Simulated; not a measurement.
# Na₂S: the best doping with holes

Na₂S in the cubic space group Fm3̄m, with a = 6.547 Å, at 300 K. Bands from Quantum ESPRESSO (PBEsol and spin–orbit coupling, 12 × 12 × 12 k-points) were interpolated to a fine mesh. The curves assume rigid bands and one relaxation time τ for all carriers.

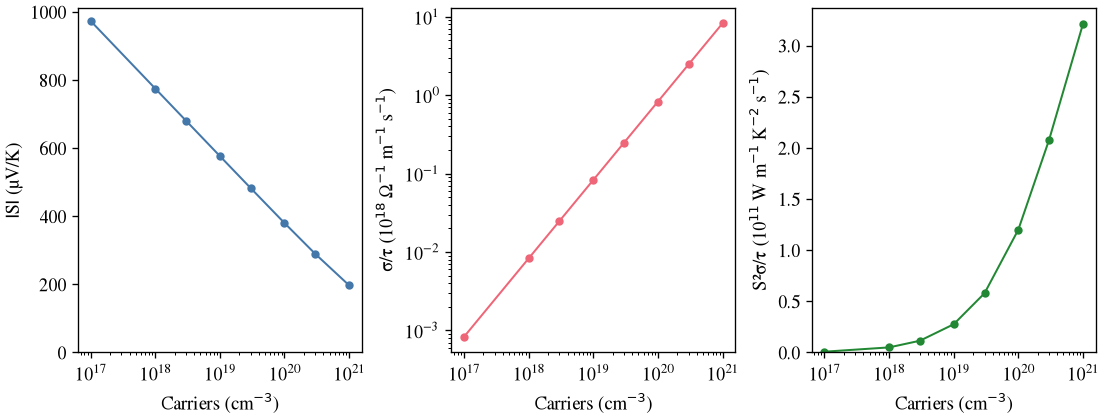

|S| falls with doping while the conductivity rises, so their combination S²σ has a best doping. Here S²σ/τ still rises at 10²¹ cm⁻³, the heaviest doping shown, where |S| is 197 µV/K. To turn this into a power factor one needs τ, which these bands don't give: with τ = 10 fs it would be 32 µW cm⁻¹ K⁻². Whether the crystal can be doped that far is another question.

Values given without a source come from calculations.

Wall times in the study that this comes from, which may hold more runs than are used here (Na2S, 3 atoms, cutoff 88 Ry), on shared hosts:

| program | run | level | k-mesh | dense mesh | hardware | runs | wall time |
| --- | --- | --- | --- | --- | --- | --- | --- |
| Quantum ESPRESSO's pw.x | SCF | PBEsol | 6×6×6 | – | 4 MPI ranks of Intel Xeon Platinum 8559C (Emerald Rapids) | 5 | 6.6 to 16 s each |
| Quantum ESPRESSO's pw.x | SCF | PBEsol | 8×8×8 | – | 4 MPI ranks of Intel Xeon Platinum 8559C (Emerald Rapids) | 1 | 20 s |
| Quantum ESPRESSO's pw.x | states at fixed density | PBEsol | 16×16×16 | 16×16×16 | 4 MPI ranks of Intel Xeon Platinum 8559C (Emerald Rapids) | 1 | 45 s |
| Quantum ESPRESSO's pw.x | bands at fixed density | PBEsol | – | – | 4 MPI ranks of Intel Xeon Platinum 8559C (Emerald Rapids) | 7 | 1.9 to 23 s each |
| Quantum ESPRESSO's pw.x | relaxation of atoms | PBEsol | 6×6×6 | – | 4 MPI ranks of Intel Xeon Platinum 8559C (Emerald Rapids) | 2 | 69 to 86 s each |
| Quantum ESPRESSO's ph.x | phonons by linear response | PBEsol | 8×8×8 | – | 4 MPI ranks of Intel Xeon Platinum 8559C (Emerald Rapids) | 1 | 6 min |
| Quantum ESPRESSO's dynmat.x | zone-centre modes, IR and Raman | PBEsol | 8×8×8 | – | 1 thread of Intel Xeon Platinum 8559C (Emerald Rapids) | 2 | 0.57 to 0.58 s each |
| Quantum ESPRESSO's pw.x | SCF | PBEsol, spin-orbit | 8×8×8 | – | 4 MPI ranks of Intel Xeon Platinum 8559C (Emerald Rapids) | 1 | 40 s |
| Quantum ESPRESSO's pw.x | states at fixed density | PBEsol, spin-orbit | 12×12×12 | 12×12×12 | 4 MPI ranks of Intel Xeon Platinum 8559C (Emerald Rapids) | 1 | 61 s |
| Quantum ESPRESSO's pw.x | bands at fixed density | PBEsol, spin-orbit | – | – | 4 MPI ranks of Intel Xeon Platinum 8559C (Emerald Rapids) | 1 | 68 s |

Each time is that of one step. Some steps read the files of earlier runs, which need not all be listed here.

[This study's Quantum ESPRESSO runs used version 7.5.]
